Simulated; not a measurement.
# Ir: superlattices, part 2 of 4

The question, for Ir: the formation energy and gap of short-period superlattices.

DFT PBE, scalar-relativistic, plane waves, PAW. The steps go on from the part before.

## Step 9: Relaxing it

The COD entry's cell or inner coordinates are ideal or old and differ from later refinements, so a difference from it is no clean test against experiment.

input.yaml reads:

```yaml
crystal:
  lattice:
    - [2.7604532322, 0.0, 0.0]
    - [0.0, 2.7604532322, 0.0]
    - [0.0, 0.0, 11.711611198]
  atoms:
    - { symbol: Ir, position: [0.0, 0.0, 0.0] }
    - { symbol: Ir, position: [0.5, 0.5, 0.1666666667] }
    - { symbol: Ir, position: [0.0, 0.0, 0.3333333333] }
    - { symbol: Ir, position: [0.5, 0.5, 0.5] }
    - { symbol: Pt, position: [0.0, 0.0, 0.6666666667] }
    - { symbol: Pt, position: [0.5, 0.5, 0.8333333333] }
basis:
  ecutwfc: 420
kpoints:
  mp_grid: { grid: [12, 12, 4] }
hamiltonian:
  xc: pbe
scf:
  occupations: { method: gaussian, width: 0.1 }
output:
  forces: true
  stress: true
  eigenvalues: true
  populations: true
relax:
  adjacent_minimum: "off"
  f_tol: 0.01
  max_steps: 45
  cell: { stress_tol: 0.05 }
```

Command:

```console
dft run input.yaml --threads 2 --pin off --max-ram 5120MiB --backend cpu --events-out ev --progress --plain --runs-dir out
```

Standard output, cut to the lines that bear on the results:

```text
Warning: RAYON_NUM_THREADS=2 ignored (pool sized by the plan → 2); use --threads N
[...]
Pseudopotentials: kind: paw
Pseudopotential: Ir, paw, valence charge 17, recommended cutoff 420 eV (normal), Ir.paw
Pseudopotential: Pt, paw, valence charge 18, recommended cutoff 420 eV (normal), Pt.paw
Functional definition: PBE
[...]
Crystal: 6 atoms, lattice volume = 89.244 Å³
[...]
relax step   5: F+E_penalty+E_count = -72787.16254555 eV  Δ(F+E_penalty+E_count) = -1.447e-4 eV  max|allowed force component| = 1.424e-2 eV/Å  Δτ_max = 0.0019 Å  P = +0.047 GPa  Ω = 89.273 Å³  energy of the carried Pulay correction = -1.405e-5 eV  (6 SCF iters, dr2 threshold 1.18e-7 eV, accepted)
[...]
SCF iter   6: F=-72787.162551 eV  HF=-72787.162551 eV  |F-HF|=7.28e-11  |Δ(HF+E_count)|=  1.60e-10  Δρ=2.62e-7  dr2=9.71e-11  ethr=1.19e-12  ⟨swp⟩=2.0  Hψ=15092  notcnv=0
[...]
```

## Step 10: More of the same log: superlattice of 4 and 2 planes along [0 0 1]

The log, continued:

```text
relax step   6: F+E_penalty+E_count = -72787.16255126 eV  Δ(F+E_penalty+E_count) = -5.712e-6 eV  max|allowed force component| = 2.054e-3 eV/Å  Δτ_max = 0.0009 Å  P = -0.038 GPa  Ω = 89.296 Å³  energy of the carried Pulay correction = -2.508e-5 eV  (6 SCF iters, dr2 threshold 1.27e-8 eV, accepted)
Crystal: 6 atoms, lattice volume = 89.285 Å³
iter 1 solved again at ethr=1.60e-8 eV; its pass at ethr=3.10e-3 eV (dr2=1.66e-5 eV) is discarded
SCF iter   1: F=—  HF=-72787.162543 eV  |F-HF|=—  |Δ(HF+E_count)|=         —  Δρ=4.43e-5  dr2=1.66e-5  ethr=1.60e-8  ⟨swp⟩=1.0  Hψ=15593  notcnv=0
preconditioner: auto → Kerker (q_TF=auto, 2.799 Å⁻¹)  [metal: Δε(μ)=0.006 eV  Ē_g=7.603 eV  σ=0.100 eV  W_gap=0.04  n_scr=38 (ndim 8)  ℏωp=29.4 eV  f_vac=0.000  D(μ)=8.59/eV (n_scr^D=102)]
SCF iter   2: F=—  HF=-72787.162564 eV  |F-HF|=—  |Δ(HF+E_count)|=   2.11e-5  Δρ=2.34e-5  dr2=6.32e-6  ethr=1.60e-8  ⟨swp⟩=1.0  Hψ=5292  notcnv=0
SCF iter   3: F=—  HF=-72787.162558 eV  |F-HF|=—  |Δ(HF+E_count)|=   5.84e-6  Δρ=4.13e-6  dr2=3.03e-7  ethr=6.08e-9  ⟨swp⟩=1.0  Hψ=5292  notcnv=0
SCF iter   4: F=—  HF=-72787.162558 eV  |F-HF|=—  |Δ(HF+E_count)|=   1.45e-8  Δρ=1.30e-6  dr2=1.34e-8  ethr=2.92e-10  ⟨swp⟩=1.0  Hψ=5293  notcnv=0
iter 5 did not close the SCF: its close was put off for the readings that it lacked (scf_convergence_deferred on its scf_iter line)
SCF iter   5: F=-72787.162558 eV  HF=-72787.162558 eV  |F-HF|=1.46e-10  |Δ(HF+E_count)|=  6.26e-10  Δρ=4.24e-7  dr2=2.08e-10  ethr=1.29e-11  ⟨swp⟩=1.1  Hψ=5306  notcnv=0
SCF iter   6: F=-72787.162558 eV  HF=-72787.162558 eV  |F-HF|=1.46e-11  |Δ(HF+E_count)|=  2.91e-11  Δρ=1.06e-7  dr2=2.18e-11  ethr=1.00e-12  ⟨swp⟩=2.0  Hψ=13045  notcnv=0
SCF 7 converged in 6 iterations: F = -72787.162558 eV  dr2 = 2.18e-11
relax step   7: F+E_penalty+E_count = -72787.16255846 eV  Δ(F+E_penalty+E_count) = -7.200e-6 eV  max|allowed force component| = 3.566e-5 eV/Å  Δτ_max = 0.0001 Å  P = -0.000 GPa  Ω = 89.285 Å³  energy of the carried Pulay correction = -1.997e-5 eV  (6 SCF iters, dr2 threshold 7.16e-9 eV, accepted)
[... 1 set-up line as earlier in the session ...]
iter 1 solved again at ethr=4.10e-8 eV; its pass at ethr=3.10e-3 eV (dr2=4.26e-5 eV) is discarded
SCF iter   1: F=—  HF=-72787.162553 eV  |F-HF|=—  |Δ(HF+E_count)|=         —  Δρ=6.04e-5  dr2=1.15e-7  ethr=4.10e-8  ⟨swp⟩=3.5  Hψ=29930  notcnv=0
SCF iter   2: F=—  HF=-72787.162570 eV  |F-HF|=—  |Δ(HF+E_count)|=   1.78e-5  Δρ=3.06e-5  dr2=2.76e-8  ethr=1.11e-10  ⟨swp⟩=2.2  Hψ=9133  notcnv=0
SCF iter   3: F=—  HF=-72787.162572 eV  |F-HF|=—  |Δ(HF+E_count)|=   1.66e-6  Δρ=1.42e-6  dr2=5.45e-10  ethr=2.66e-11  ⟨swp⟩=2.3  Hψ=9474  notcnv=0
iter 4 did not close the SCF: its close was put off for the readings that it lacked (scf_convergence_deferred on its scf_iter line)
SCF iter   4: F=-72787.162572 eV  HF=-72787.162572 eV  |F-HF|=1.46e-11  |Δ(HF+E_count)|=   2.36e-9  Δρ=1.66e-7  dr2=1.72e-11  ethr=1.00e-12  ⟨swp⟩=1.0  Hψ=5293  notcnv=0
iter 5 did not close the SCF: its close was put off for the readings that it lacked (scf_convergence_deferred on its scf_iter line)
SCF iter   5: F=-72787.162572 eV  HF=-72787.162572 eV  |F-HF|=0.00e0  |Δ(HF+E_count)|=    0.00e0  Δρ=3.51e-8  dr2=1.67e-12  ethr=1.00e-12  ⟨swp⟩=1.0  Hψ=5292  notcnv=0
iter 6 did not close the SCF: its close was put off for the readings that it lacked (scf_convergence_deferred on its scf_iter line)
SCF iter   6: F=-72787.162572 eV  HF=-72787.162572 eV  |F-HF|=2.91e-11  |Δ(HF+E_count)|=  1.46e-11  Δρ=7.28e-9  dr2=5.33e-13  ethr=1.00e-12  ⟨swp⟩=1.0  Hψ=5292  notcnv=0
iter 7 did not close the SCF: its close was put off for the readings that it lacked (scf_convergence_deferred on its scf_iter line)
SCF iter   7: F=-72787.162572 eV  HF=-72787.162572 eV  |F-HF|=2.91e-11  |Δ(HF+E_count)|=  2.91e-11  Δρ=2.19e-9  dr2=1.08e-14  ethr=1.00e-12  ⟨swp⟩=1.0  Hψ=5292  notcnv=0
SCF iter   8: F=-72787.162572 eV  HF=-72787.162572 eV  |F-HF|=2.91e-11  |Δ(HF+E_count)|=  2.91e-11  Δρ=4.50e-10  dr2=6.90e-16  ethr=1.00e-12  ⟨swp⟩=1.1  Hψ=11086  notcnv=0
SCF 8 converged in 8 iterations: F = -72787.162572 eV  dr2 = 6.90e-16
relax step   8: F+E_penalty+E_count = -72787.16257209 eV  Δ(F+E_penalty+E_count) = -1.363e-5 eV  max|allowed force component| = 3.088e-5 eV/Å  Δτ_max = 0.0000 Å  P = -0.000 GPa  Ω = 89.285 Å³  stress off target by 4.27e-3 GPa  SCF on the basis re-selected at this cell (its energy is not comparable with the rows above)  (8 SCF iters)
basis re-selected at this cell: Δ(F+E_penalty+E_count) = -1.363e-5 eV, ΔP = +0.000 GPa vs the last step (what re-selecting the basis moved, of the pressure what is left beyond the Pulay correction that the steps carried, after the strain that the cell walked since its last selection, with what the two solves' SCF thresholds leave and, on support functions, any second-order correction that the steps lacked; it is no measure of the basis error at this ecutwfc). This SCF's stress stands 4.27e-3 GPa from its target on what of the cell is left free (relax.cell.stress_tol is 5.00e-2 GPa) and its largest allowed force component is 3.09e-5 eV/Å (relax.f_tol is 1.00e-2 eV/Å): within both
SCF converged after 8 iterations
Free energy (F): -72787.162572 eV
Harris-Foulkes:  -72787.162572 eV  (|F-HF|=2.91e-11)
Internal energy: -72787.119612 eV  (E = F + TS)
E sigma→0 (E₀):  -72787.141092 eV
Entropy (-TS):   -0.042960 eV (-7.160 meV/atom)
Fermi energy:    24.130012 eV
--- Per-component energies (eV) ---
  E_band       = -668.012370
  E_kinetic    = 3763.827903
  E_local      = -7395.029289  (includes V_loc(G=0)·N_el)
  E_nonlocal   = 689.257570
  E_hartree    = 2791.284030
  E_xc         = -1594.631549
  E_vxc        = -1805.002262  (∫ρ·V_xc dr)
  E_paw        = -55801.006030  (= ΣΔE_a)
  E_vpaw       = -1503.634975  (= ΣTr[D̂ρ^β])
  E_aug_tail   = 0.000623  (compensation charges beyond the density's cutoff)
  E_ewald      = -15240.822870
  E_smearing   = -0.042960  (= −TS)
  E_closure    = 0.000000  (closes the sum)
  Σ components = -72787.162572   (vs F -72787.162572, Δ=0.00e0)
--- Forces (eV/Å), atoms counted from 1 ---
  atom   1  Ir     0.00000000     0.00000000     0.00002012
  atom   2  Ir     0.00000000     0.00000000     0.00003088
  atom   3  Ir    -0.00000000     0.00000000    -0.00003088
  atom   4  Ir    -0.00000000     0.00000000    -0.00002012
  atom   5  Pt    -0.00000000     0.00000000    -0.00000447
  atom   6  Pt     0.00000000     0.00000000     0.00000447
  max |Σ_I F_I| component: 1.08e-19 eV/Å
--- Stress (GPa, compression-positive) ---
        0.002049      -0.000000      -0.000000
       -0.000000       0.002049       0.000000
       -0.000000       0.000000      -0.004272
  P = ⅓ Tr σ = -0.0001 GPa (-0.001 kbar)
--- Band table (eV; the first three rows and the last of 84) ---
  k-point 0: bands = ["-74.5002", "-74.4865", "-68.7073", "-68.6728", "-68.4955", "-68.4950", "-28.8185", "-28.6483", "-28.6093", "-28.6093", "-28.5535", "-28.5535", "-25.8036", "-25.5875", "-25.4620", "-25.4620", "-25.3538", "-25.3538", "-25.3140", "-25.2139", "-25.1641", "-25.1641", "-25.1490", "-25.1490", "13.5153", "14.9181", "15.1430", "16.6557", "17.0362", "17.1293", "17.2020", "17.8270", "17.9949", "19.1902", "19.5646", "20.3822", "20.4099", "20.4099", "21.2295", "21.2295", "21.2320", "21.2320", "21.2420", "21.7217", "21.9173", "22.2392", "22.7814", "22.9135", "23.1204", "23.1204", "23.1545", "23.1985", "23.6853", "23.6853", "23.8150", "24.4084", "24.8194", "25.2504", "25.2504", "25.7348", "33.2902", "35.5263", "35.5263"]
  k-point 1: bands = ["-74.5002", "-74.4865", "-68.7073", "-68.6728", "-68.4955", "-68.4950", "-28.8184", "-28.6483", "-28.6093", "-28.6093", "-28.5535", "-28.5535", "-25.8035", "-25.5876", "-25.4620", "-25.4620", "-25.3538", "-25.3538", "-25.3138", "-25.2140", "-25.1641", "-25.1641", "-25.1490", "-25.1490", "13.5957", "14.4412", "15.7211", "16.6651", "16.8918", "17.0806", "17.2264", "17.6599", "18.2332", "18.9493", "19.7622", "20.3298", "20.4596", "20.4596", "20.8831", "20.8831", "21.1101", "21.2391", "21.6679", "21.6679", "22.1676", "22.7301", "22.7301", "22.7431", "22.8023", "23.0261", "23.1074", "23.3506", "23.7496", "24.0443", "24.0443", "24.4404", "24.8083", "25.1358", "25.1358", "25.2825", "33.8310", "35.7633", "35.7633"]
  k-point 2: bands = ["-74.5002", "-74.4866", "-68.7073", "-68.6728", "-68.4955", "-68.4950", "-28.8184", "-28.6483", "-28.6093", "-28.6093", "-28.5535", "-28.5535", "-25.8035", "-25.5877", "-25.4620", "-25.4620", "-25.3538", "-25.3538", "-25.3137", "-25.2142", "-25.1641", "-25.1641", "-25.1490", "-25.1490", "13.7319", "14.1365", "16.3691", "16.3766", "16.7427", "17.0344", "17.2590", "17.5585", "18.5540", "18.6126", "19.9263", "20.2500", "20.5694", "20.5694", "20.6731", "20.6731", "20.9879", "21.0556", "22.1782", "22.1782", "22.1790", "22.1790", "22.3140", "22.7257", "22.8371", "22.9477", "23.4709", "23.6544", "24.1007", "24.3507", "24.3507", "24.3581", "24.4713", "24.7959", "24.9638", "24.9638", "34.6914", "36.2954", "36.2954"]
  k-point 83: bands = ["-74.4687", "-74.4687", "-68.6512", "-68.6512", "-68.4619", "-68.4619", "-28.8682", "-28.8682", "-28.7818", "-28.7818", "-28.6776", "-28.6776", "-25.8383", "-25.8383", "-25.6873", "-25.6873", "-25.4965", "-25.4965", "-25.4651", "-25.4651", "-25.4269", "-25.4269", "-25.3275", "-25.3275", "16.8442", "16.8442", "17.2093", "17.2093", "17.3738", "17.3738", "17.6730", "17.6730", "18.2588", "18.2588", "19.4880", "19.4880", "19.5215", "19.5215", "22.2073", "22.2073", "22.8668", "22.8668", "23.4512", "23.4512", "23.8883", "23.8883", "24.4515", "24.4515", "24.6392", "24.6392", "25.4069", "25.4069", "25.5892", "25.5892", "27.7030", "27.7030", "28.2605", "28.2605", "31.6329", "31.6329", "32.5927", "32.5927", "32.6742"]
--- Relaxed structure (7 steps of the walk, 6 accepted, 1 SCFs on fresh bases) ---
  F+E_penalty+E_count = -72787.16257209 eV   max|allowed force component| = 3.088e-5 eV/Å   (the final SCF, on the basis selected at the relaxed cell)
  cell:  # Å, volume = 89.2850 Å³
    - [2.7525202489831857, -9.433752412228153e-35, 0.0]
    - [-9.433752412228153e-35, 2.7525202489831857, 0.0]
    - [0.0, 0.0, 11.784671623040028]
  atoms:
    - { symbol: Ir, position: [-2.6117807760493902e-36, -9.08445487321527e-38, 0.00744380581338651] }
    - { symbol: Ir, position: [0.5, 0.5, 0.16708661370690372] }
    - { symbol: Ir, position: [8.289565071808934e-36, 1.544357328446596e-36, 0.33291338629309636] }
    - { symbol: Ir, position: [0.5, 0.5, 0.49255619418661356] }
    - { symbol: Pt, position: [-3.633781949286109e-36, -2.2711137183038173e-38, 0.6608757268685772] }
    - { symbol: Pt, position: [0.5, 0.5, 0.839124273131423] }
--- Löwdin populations: 6 sites ---
  site symbol       q [e]
     0     Ir     16.7959
     1     Ir     16.7796
     2     Ir     16.7796
     3     Ir     16.7959
     4     Pt     17.8753
     5     Pt     17.8753
  spilling = 0.010562 (of n_electrons = 104.000000)
```

Wall time 1.7 min (2 threads of Arm Neoverse V1, shared host); peak memory 0.63 GiB.

Relaxation path:

```tsv
step	energy from step 1 (eV/cell)	largest force component (eV/Å)	pressure (GPa)	volume (Å³)
1	0.0000	0.9233	-0.59	89.24
2x	0.0690	1.4580	4.85	88.75
3	-0.1289	0.1025	-1.10	89.61
4	-0.1307	0.0434	0.13	89.25
5	-0.1309	0.0142	0.05	89.27
6	-0.1309	0.0021	-0.04	89.30
7	-0.1309	0.0000	0.00	89.28
8	-0.1309	0.0000	0.00	89.28
```

Step 1 is the start. Step 8 repeats the geometry before on a plane-wave basis chosen anew for that cell, so the energy can jump there without any move; the table keeps such jumps. 1 step was tried and not accepted (marked x).

| input's cell | before | after | change |
| --- | --- | --- | --- |
| a (Å) | 2.760 | 2.753 | -0.3 % |
| b (Å) | 2.760 | 2.753 | -0.3 % |
| c (Å) | 11.712 | 11.785 | +0.6 % |
| volume (Å³/atom) | 14.87 | 14.88 | +0.0 % |

The largest move, 0.09 Å, apart from the change of the cell, is shared by several atoms, Ir1 among them.

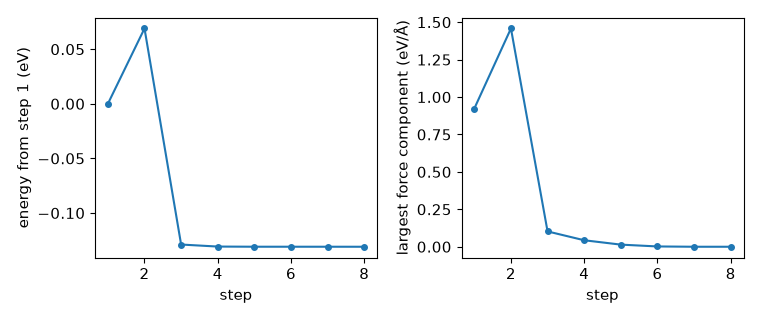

Energy and largest force along the relaxation.

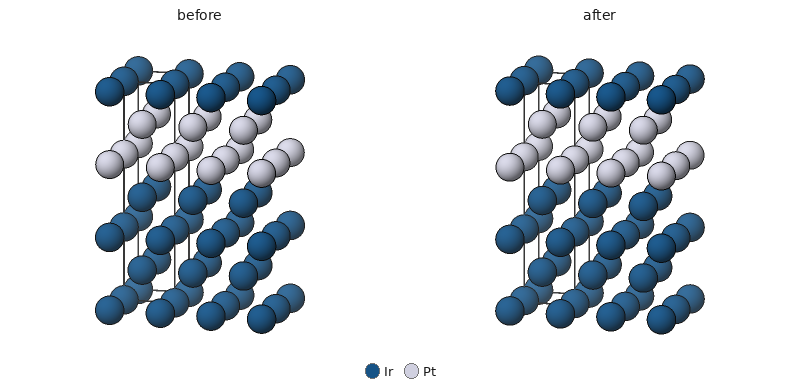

Before and after, at one scale, seen slightly off an axis. 2×3×1 cells are drawn; atoms on the faces stand again on the opposite ones.

Site by site:

```tsv
atom	Löwdin electrons
Ir1	16.80
Ir2	16.78
Ir3	16.78
Ir4	16.80
Pt5	17.88
Pt6	17.88
```

The Löwdin counts miss 1.10 of the 104 electrons, which the atomic orbitals do not span, so they are no charges.

[end of part 2 of 4]
